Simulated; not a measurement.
# Sb_O (+1) in a 54-atom cell of CaO (Fm-3m), part 2 of 2

How does the lattice of CaO (Fm-3m) respond to Sb_O at charge +1, and which states lie at the filling edge? The model is a cell of 54 host atoms with 1 O taken out and 1 Sb put in.

Plane-wave PAW DFT, r2SCAN; relaxation and single points of a defect supercell at fixed charge in a uniform background.

So far: Starting point; Relaxation, r2SCAN.

## 2. Relaxation, r2SCAN (continued)

Level of this step: plane-wave PAW DFT, r2SCAN; relaxation of all atoms of a defect supercell at fixed charge in a uniform background; PAW set soft_1.

Step by step:

```
step  energy less that of the first step (eV)  largest force component (eV/Å)
   1                                   0.0000                          7.8205
   2                                  -5.0970                          2.4866
   3                                  -6.1718                          0.2956
   4                                  -6.2315                          0.1219
   5                                  -6.2494                          0.0560
   6                                  -6.2542                          0.0341
   7                                  -6.2505                          0.0631
   8                                  -6.2552                          0.0118
```

Relaxation step 7 was tried and not accepted.

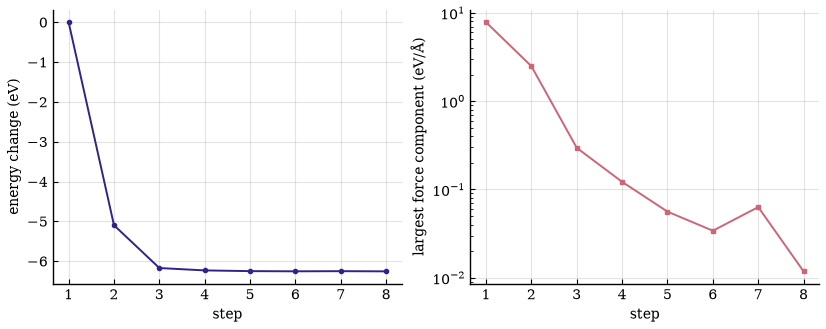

Energy and largest force along the relaxation.

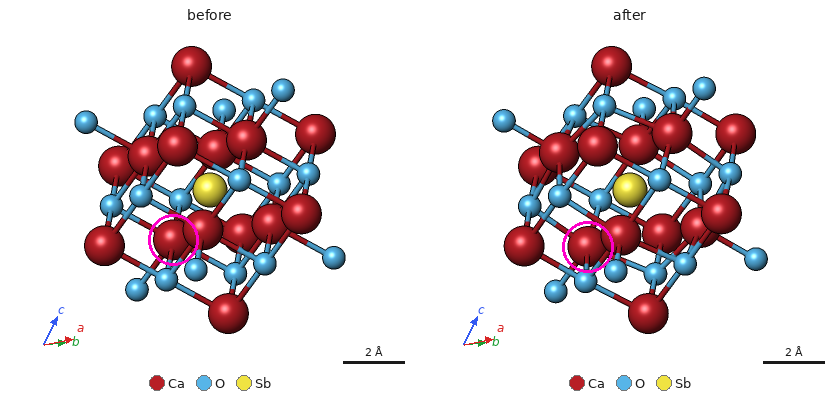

Before and after: the atoms that start within 5 Å of the centre. Ca33, which moves most, is ringed if it is among them.

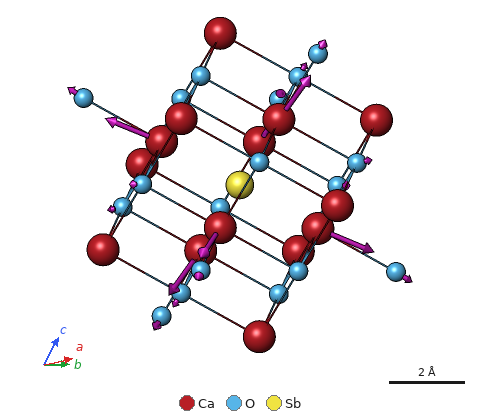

Displacements in the relaxation from the typed sites near the centre, exaggerated, the mean shift taken out; the longest in the cell stands for 0.32 Å.

The atoms that moved most (Å, from the sites as typed, ahead of the random displacement, the mean shift of all atoms taken out):

```
atom      dx      dy      dz  length
Ca33  -0.027  -0.315  -0.025   0.317
Ca35   0.315   0.025   0.026   0.317
Ca51   0.024   0.025   0.314   0.316
Ca45  -0.313  -0.027  -0.026   0.316
Ca29  -0.028  -0.027  -0.313   0.315
Ca47   0.026   0.313   0.026   0.315
 O18   0.078  -0.003  -0.004   0.078
 O14   0.004  -0.077   0.003   0.077
```

The largest force component ends at 0.0118 eV/Å, within the tolerance of 0.02 eV/Å. The energy fell by 6.26 eV, counted from the randomly displaced start.

Neighbours of Sb28 at the end:

```
atom  distance (Å)
Ca35         2.711
Ca51         2.711
Ca29         2.711
Ca33         2.712
Ca47         2.712
Ca45         2.713
 O16         3.394
 O32         3.394
 O12         3.394
 O44         3.395
 O40         3.397
 O24         3.398
 O10         3.447
 O34         3.448
 O46         3.449
 O26         3.449
```

## 3. Levels and charges at this geometry

Defect states can disperse in a cell of this size, so the energy is taken again at a 2×2×2 shifted mesh, on the relaxed structure. This run also reports how far each state near the gap is spread, and the spin density at the nuclei.

The sampling is now a 2×2×2 shifted mesh.

File qp1_M2.point/input.yaml:

```yaml
crystal:
  checkpoint: "../qp1_M2.relax.run"
  host: checkpoint
total_charge: 1
basis:
  ecutwfc: 500
  xc_grid: 2
hamiltonian:
  xc: r2scan
  pseudopotentials: { kind: paw, paw: { folder: soft_1 } }
kpoints:
  mp_grid: { grid: [2, 2, 2], shift: [0.5, 0.5, 0.5] }
magnetization:
  spin_polarized: true
  initial_magnetization: 2
  spin_locking: { lock_magnetization: hard }
scf:
  occupations: { method: fermi_dirac, width: 0.01 }
  max_iter: 60
output:
  forces: true
  eigenvalues: true
  charged_corrections:
    epsilon: 3.85
    static_epsilon: 16.67
    defect_position: [0.5, 0.5, 0.5]
  eigenstates: { localisation: true }
  populations: true
  efg: {}
  band_densities: [{ bands: [v1, v1] }, { bands: [c1, c1] }]
  write_density: true
  write_potential: true
  volumetric_format: npy
checkpoint:
  read: "../qp1_M2.relax.run"
  write: "../qp1_M2.point.run"
  compress: false
  write_wavefunctions: false
  write_every: 100000
```

Command:

```
$ dft run input.yaml --threads 4 --pin off --max-ram 15073MiB --backend cpu --events-out ev --progress --plain --runs-dir out
```

Numbers of over 12 decimals in the logs are rounded to 6 here.

The log of the run:

```text
[...]
crystal.checkpoint: the structure is that of <dir>, a `relax` run, at its step 8: its result, under r2scan at a charge of 1 e; 54 atoms read, 0 with a starting moment; crystal.structure_sha256 for this input is
Sb: output.efg is read without spin–orbit coupling, which moves field gradients at and beside such atoms by some per cent and up to a factor of two; PAW files take it under magnetization.noncollinear and magnetization.spin_orbit
[...]
Crystal: 54 atoms, lattice volume = 744.345 Å³
Basis set: ecut = 500 eV, 18883 PW (Γ), exchange–correlation on 150×150×150 points (8 copies of the dense FFT grid, shifted against one another)
Bands: 275, of which v1, the nominal top of the filled ones, is band 220 counted from 1 (219 counted from 0)
Symmetry: 1 space group operations
[...]
k-points: 4 of 8 (time reversal used)
[...]
Stability of the state it starts from, as read at its close in the collinear treatment: not read, because the mixer in use, unlike msr1, does not test its closes by its own steps (another_mixer); its run was given moments
Starting moments: Σ|m| = 2 μB on 54 of 54 sites; this step starts from the density that it was given
[...]
SCF iter  13: F=-70571.896490 eV  HF=-70571.896490 eV  |F-HF|=3.49e-10  |Δ(HF+E_count)|=   9.42e-9  Δρ=4.04e-7 (↑1.50e-7 ↓4.04e-7)  dr2=1.88e-9  dr2_τ=1.78e-11  dr2_m=2.75e-10  M=2.000 μB ∫|m|=2.171 μB  ethr=1.16e-12  ⟨swp⟩=7.5  Hψ=12100  notcnv=0
SCF 1 converged in 13 iterations: F = -70571.896490 eV  dr2 = 1.88e-9
[...]
this state was not tested for a lower state beside it, because the mixer in use, unlike msr1, does not test its closes by its own steps (another_mixer; see scf.mixing.algorithm and scf.lower_state_search)
SCF converged after 13 iterations
Magnetization: 2.0000 μB (221.0000 up, 219.0000 down)
Absolute magnetization: 2.1818 μB (∫|ρ↑−ρ↓|, with the PAW one-centre terms)
[...]
Per-site moments (μB) at R_I (Å): [(0.00173773, 0.956909), (0.000346706, 0.984645), (0.00129786, 0.983769), [... 51 left out ...]
Free energy (F): -70571.896490 eV
[...]
Internal energy: -70571.896490 eV  (E = F + TS)
E sigma→0 (E₀):  -70571.896490 eV
Fermi energy:    9.457403 (↑ 10.561777, ↓ 9.457403) eV
[...]
--- Forces (eV/Å), atoms counted from 1 ---
  atom   1  Ca     0.00203836    -0.00384957    -0.00490999
  atom   2  O      0.00347207     0.00417314     0.00529185
  [... 13 atoms left out ...]
  atom  16  O     -0.02609976     0.02212916    -0.00546871
  [... 11 atoms left out ...]
  atom  28  Sb    -0.00236601     0.00275933     0.00062234
  atom  29  Ca     0.02685739     0.02541338    -0.01536623
  [... 2 atoms left out ...]
  atom  32  O      0.00215426     0.02037938    -0.02353306
  atom  33  Ca     0.02364361    -0.00408974     0.01519247
  [... 1 atom left out ...]
  atom  35  Ca     0.01952247    -0.01164567    -0.01931757
  [... 8 atoms left out ...]
  atom  44  O      0.01614656    -0.00376152    -0.02488841
  atom  45  Ca    -0.01128306     0.02537968     0.01921245
  [... 1 atom left out ...]
  atom  47  Ca    -0.01648642     0.02656915    -0.01777095
  [... 3 atoms left out ...]
  atom  51  Ca    -0.00940449    -0.01213119     0.01694855
  [... 3 atoms left out ...]
  max |Σ_I F_I| component: 5.28e-2 eV/Å
--- PAW observables at the nuclei: V_zz in 10²¹ V/m², potentials from the cell's mean, atoms counted from 1 ---
  [... 30 lines on atoms farther from the defect left out ...]
  atom  16  O  V_zz =    -0.949411   η = 0.6978   by run symmetry: allowed
            electrostatic potential = -625.171492 V   contact ρ = 2155.415191 e/Å³   contact ρ_s (e/Å³): all electrons +0.172552, valence +0.254359
  [... 22 lines on atoms farther from the defect left out ...]
  atom  28  Sb V_zz =   -79.336398   η = 0.0004   by run symmetry: allowed
[...]
atom  29  Ca V_zz =    -2.691341   η = 0.0136   by run symmetry: allowed
[...]
atom  32  O  V_zz =    -0.944468   η = 0.6981   by run symmetry: allowed
[...]
atom  33  Ca V_zz =    -2.730008   η = 0.0156   by run symmetry: allowed
[...]
atom  35  Ca V_zz =    -2.745330   η = 0.0119   by run symmetry: allowed
[...]
atom  44  O  V_zz =    -0.933478   η = 0.7067   by run symmetry: allowed
[...]
atom  45  Ca V_zz =    -2.745486   η = 0.0111   by run symmetry: allowed
[...]
atom  47  Ca V_zz =    -2.692267   η = 0.0107   by run symmetry: allowed
[...]
atom  51  Ca V_zz =    -2.675577   η = 0.0136   by run symmetry: allowed
[...]
--- Charged-cell corrections in eV (Makov–Payne, q = +1.000 e, ε = 3.850 of the electrons, 16.670 with the ions) ---
[...]
E_corr1          = +0.595995  (monopole, q²α_M/2εL)
  F Makov-Payne    = n/a  (the rows are of the electrons' constant alone; dft place-levels tells what screens the charge)
[...]
--- Band table (eV; the first three rows and the last of 8) ---
[...]
[... further k-points left out ...]
--- Löwdin populations: 54 sites ---
  site symbol       q [e]    m [muB]
     0     Ca      8.3180     0.0005
     1      O      7.3619     0.0004
  [... 13 atoms left out ...]
    15      O      7.3385     0.0482
  [... 11 atoms left out ...]
    27     Sb     15.8525     1.4953
    28     Ca      8.3221     0.0055
  [... 2 atoms left out ...]
    31      O      7.3386     0.0481
    32     Ca      8.3221     0.0054
  [... 1 atom left out ...]
    34     Ca      8.3223     0.0053
  [... 8 atoms left out ...]
    43      O      7.3387     0.0478
    44     Ca      8.3223     0.0053
  [... 1 atom left out ...]
    46     Ca      8.3223     0.0054
  [... 3 atoms left out ...]
    50     Ca      8.3221     0.0055
  [... 3 atoms left out ...]
  spilling = 0.018139 (of n_electrons = 440.000000)
--- Band densities, each state counted as filled ---
  window                                       electrons  max residual (eV)  cut levels
  bands: [v1, v1]                    1.000000 + 1.000000             2.3e-4           0
  bands: [c1, c1]                    1.000000 + 1.000000             2.4e-4           0
```

Wall time 5.4 min (4 threads of Arm Neoverse V2, shared host); peak memory 5.4 GiB; 20 min of CPU time.

The column dr2 measures how far the density is from self-consistency, as an energy; F and HF (Harris–Foulkes) agree once it is small.

Under r2SCAN at a 2×2×2 shifted mesh the largest force component on this structure is 0.03 eV/Å.

From eigenstates.tsv, first k-point; energies on the run's zero. The participation number counts the atoms that a state is spread over, of 54; bands count from 0.

```
spin  band  energy (eV)  occupation  participation  largest share on  share
down   213        7.494        1.00           20.8               O36   0.09
down   214        7.494        1.00           20.9               O54   0.08
down   215        7.603        1.00           21.1               O48   0.07
down   216        7.716        1.00           20.5               O52   0.07
down   217        7.717        1.00           20.5               O20   0.07
down   218        9.210        1.00            4.0              Sb28   0.48
down   219        9.866        0.00            3.8              Sb28   0.50
down   220        9.868        0.00            3.8              Sb28   0.50
down   221       12.438        0.00           45.1              Ca29   0.04
down   222       12.438        0.00           45.1              Ca45   0.03
down   223       12.576        0.00           45.0              Ca29   0.03
  up   215        7.588        1.00           20.3               O54   0.07
  up   216        7.685        1.00           19.4               O52   0.08
  up   217        7.686        1.00           19.4               O20   0.07
  up   218        8.512        1.00            5.7              Sb28   0.39
  up   219        8.513        1.00            5.7              Sb28   0.39
  up   220        8.899        1.00            4.3              Sb28   0.47
  up   221       12.404        0.00           45.6              Ca45   0.03
  up   222       12.405        0.00           45.6              Ca29   0.03
  up   223       12.555        0.00           44.4              Ca29   0.03
  up   224       12.845        0.00           43.8              Ca29   0.04
  up   225       12.846        0.00           43.8              Ca45   0.04
```

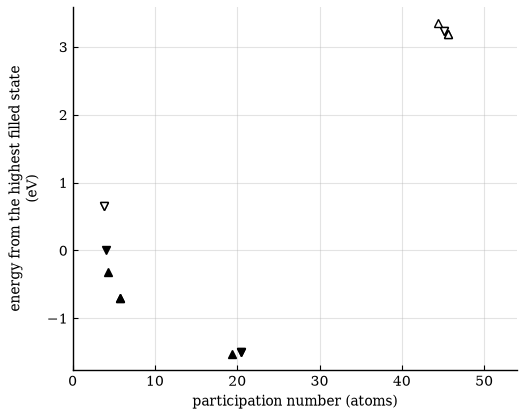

States next to the filling edge at the first k-point: energy against spread. Filled marks are occupied, open marks empty; triangles up and down are the spins.

Under r2SCAN at the first k-point of a 2×2×2 shifted mesh, the highest filled state is spin down, spread over 4 of 54 atoms, and the lowest empty one, 0.66 eV above it, is spin down, spread over 4 of 54 atoms.

Valence electrons by atom (Löwdin), nearest atoms first, with the excess over far atoms of the same element, which can also hold differences between inequivalent host sites (the log counts sites from 0):

```
atom  distance from the centre (Å)  electrons  excess
Sb28                          0.01     15.852       -
Ca51                          2.71      8.322  -0.008
Ca33                          2.71      8.322  -0.008
Ca45                          2.71      8.322  -0.008
Ca35                          2.71      8.322  -0.008
Ca47                          2.71      8.322  -0.008
Ca29                          2.72      8.322  -0.008
 O32                          3.39      7.339  -0.025
```

The largest moments in the atoms' spheres: Sb28 0.62, O16 0.05, O12 0.05, O32 0.05, O44 0.05, O40 0.05 μB.

Contact couplings A = (2/3) μ0 ge μB gN μN ρs / (2S h), for each element's most abundant magnetic isotope:

```
atom  isotope  distance from the centre (Å)  contact spin density (e/Å³)  A (MHz)
Sb28    121Sb                          0.01                        -2.86   -227.9
 O16      17O                          3.39                        0.173     -7.8
 O12      17O                          3.40                        0.172     -7.7
 O32      17O                          3.39                        0.172     -7.7
 O44      17O                          3.39                        0.171     -7.7
 O40      17O                          3.40                        0.171     -7.7
 O24      17O                          3.40                        0.171     -7.7
Ca29     43Ca                          2.72                        0.303     -6.8
Ca51     43Ca                          2.71                        0.302     -6.7
Ca47     43Ca                          2.71                        0.297     -6.6
```

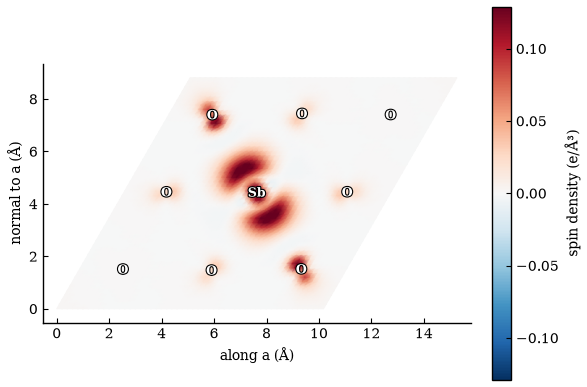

Spin density in the ac plane at fractional y = 0.500, through the centre, with atoms of O and Sb within 0.45 Å of it.

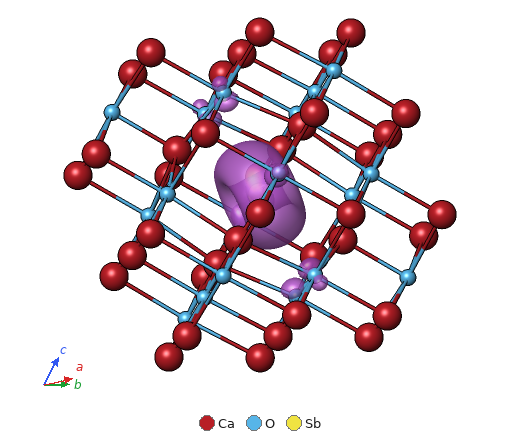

Surface of spin density = 0.054 e/Å³, which holds about 50 % of the integral of its size. Atoms within 5.5 Å of the centre are drawn.

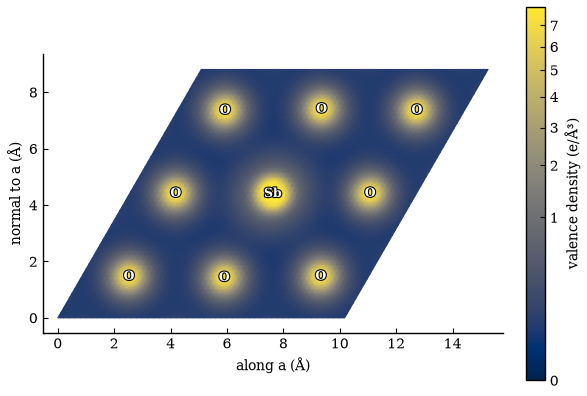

Valence density in the ac plane at fractional y = 0.500, through the centre, with atoms of O and Sb within 0.45 Å of it. It is the smooth field of the valence electrons, not physical close to the nuclei. The colour scale is stretched toward low values.

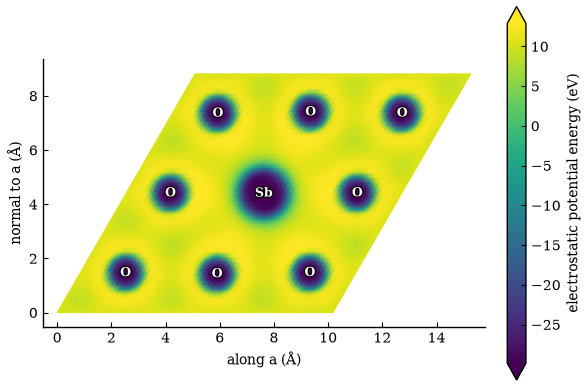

Electrostatic potential energy in the ac plane at fractional y = 0.500, through the centre, with atoms of O and Sb within 0.45 Å of it. With pseudopotentials it is smooth inside the atoms' cores, unlike the true potential.

From the caveats of place-levels on the r2SCAN run of this state at a 2×2×2 shifted mesh, each cut to its opening words:

- charge +1 (2 μB): it parts from the run at its places by a charge that spreads by about 1.7 Å along one vector (1.4 Å or more is wide), by its potential at epsilon 3.85, taken [...]
- charge +1 (2 μB): its alignment with the host at atomic sites is doubtful: the cell is too small to show whether the defect's potential has decayed: take a larger one
- charge +1 (2 μB): flagged: stability check not made

## 4. Results

```
charge                                                                 : +1
total moment                                                           : 2.00 μB, locked in the input
energy gained in the first finished relaxation of this state as set up : 6.26 eV, from the randomly displaced start
largest displacement from the ideal sites                              : 0.32 Å
neighbours of Sb28                                                     : Ca 2.71, Ca 2.71, Ca 2.71, Ca 2.71, Ca 2.71, Ca 2.71 Å
correction by place-levels, image charge and alignment (r2SCAN)        : 0.60 eV
move of Sb28 off its site                                              : 0.00 Å
highest filled state at the first k-point                              : spin down, spread over 4 of 54 atoms
lowest empty state at the first k-point                                : 0.66 eV above it, spin down, spread over 4 of 54 atoms
largest contact hyperfine coupling                                     : -228 MHz (121Sb, Sb28)
```

At charge +1 the cell relaxes by 6.26 eV from its start (a figure that depends in part on that start) in its first finished relaxation; after the last one (r2SCAN) atoms stand up to 0.32 Å from the ideal sites; at the first k-point the highest filled state is spread over 4 of 54 atoms and the lowest empty one lies 0.66 eV above it. place-levels (r2SCAN) holds charge +1 at 2 μB (lowest) and 0 μB (0.55 eV over the lowest), and puts (+1/0) at 1.61 eV above the valence top, with a gap of 4.20 eV. The energy fell by 6.255 eV from the randomly displaced start; against the sites as typed, Ca33 ends farthest off, by 0.32 Å, once the mean shift is taken out. Against a neutral run at the same places, place-levels reads the difference in charge as wide (1.66 Å where it is widest against the cell, wide from 1.44 Å); the carrier so read can be that of either run. What this leaves open: r2SCAN makes the gap too small and tends to spread out bound carriers; spin–orbit coupling, which can matter with heavy atoms, is left out.

[Logs are printed without paths, hosts, clocks, repeated set-up lines and the standing remarks that a program may print on its own settings, such as how far it seeks lower states.]

[Hosts, paths, dates, database ids (printed as entryN), source tags and the programs' standing remarks are cut or masked in the printed files.]

[A defect's name tells the site on which it was built; relaxed atoms can leave that site.]

[For some hosts the program warned that the k-mesh of the response run may be too coarse for force constants and the static dielectric constant; such warnings are not shown here.]
